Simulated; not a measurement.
Input

```
crystal:
  lattice:
    - [1.5078859761, 0.8705783742, 6.0825333333]
    - [-1.5078859761, 0.8705783742, 6.0825333333]
    - [0.0, -1.7411567484, 6.0825333333]
  atoms:
    - { symbol: Al, position: [0.8070651802, 0.8070651802, 0.8070651802] }
    - { symbol: Al, position: [0.3067248796, 0.3067248796, 0.3067248796] }
    - { symbol: O, position: [0.9717880947, 0.9717880947, 0.9717880947] }
    - { symbol: O, position: [0.4178820208, 0.4178820208, 0.4178820208] }
    - { symbol: O, position: [0.1935388047, 0.1935388047, 0.1935388047] }
basis:
  ecutwfc: 520.0
kpoints:
  mp_grid: { grid: [9, 9, 9] }
hamiltonian:
  xc: pbesol
scf:
  occupations: { method: gaussian, width: 0.05 }
output:
  forces: true
  stress: true
  eigenvalues: true
  write_density: true
  write_potential: true
  elf: true
  volumetric_format: npy
```

Run with:

```sh
dft run input.yaml --threads 1 --pin off --max-ram 2048MiB --backend cpu --events-out ev --progress --plain --runs-dir out
```

Below, planes, directions and counts refer to the conventional cell (a = 3.02 Å, b = 3.02 Å, c = 18.25 Å, α = 90.00°, β = 90.00°, γ = 120.00°).

Space group R3m; a structure from a database of computed crystals, not necessarily the ambient phase; computed pressure about −9 GPa in this cell.

Level of theory: DFT PBEsol, scalar-relativistic, plane waves, PAW.

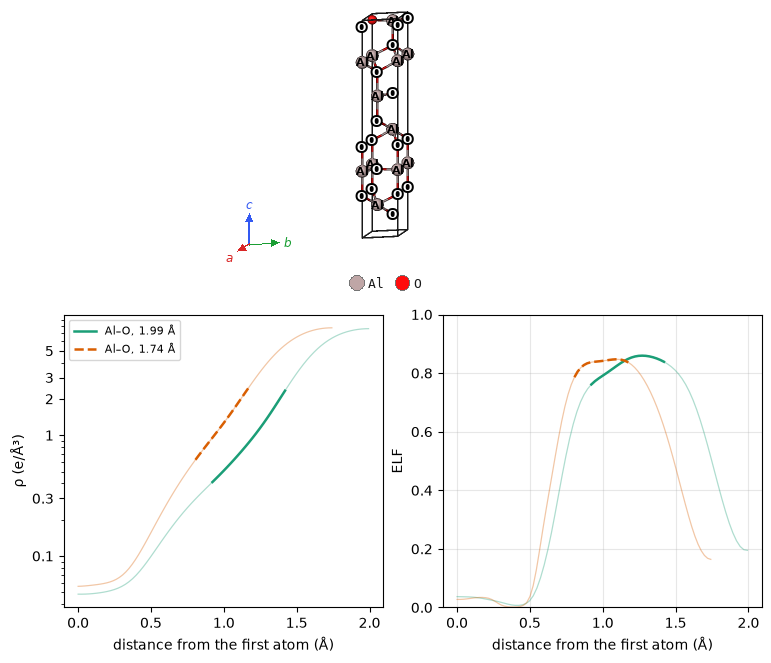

Al2O3. Valence electron density and electron localisation function along straight lines between neighbouring atoms. Thin, pale parts lie inside the atomic spheres. The structure is drawn too.

In a PAW calculation such maps are meaningful between the atoms, not at the nuclei.

### What can be read from the curves?

Al–O (1.99 Å): ρ is about 0.5 e/Å³ halfway; the ELF peaks at about 0.85 in the valence shell of O, 0.7 Å from its nucleus, and is about 0.80 at the midpoint.
Al–O (1.74 Å): ρ is about 0.8 e/Å³ halfway; the ELF peaks at about 0.85 in the valence shell of O, 0.7 Å from its nucleus, and is about 0.85 at the midpoint.

Time and hardware: the PBEsol single point behind this (5 atoms in its input) took 7.8 s of wall time on one thread of Intel Xeon 6975P-C (Granite Rapids), with a peak memory of 0.43 GiB. The host was shared, and the program was a development build.
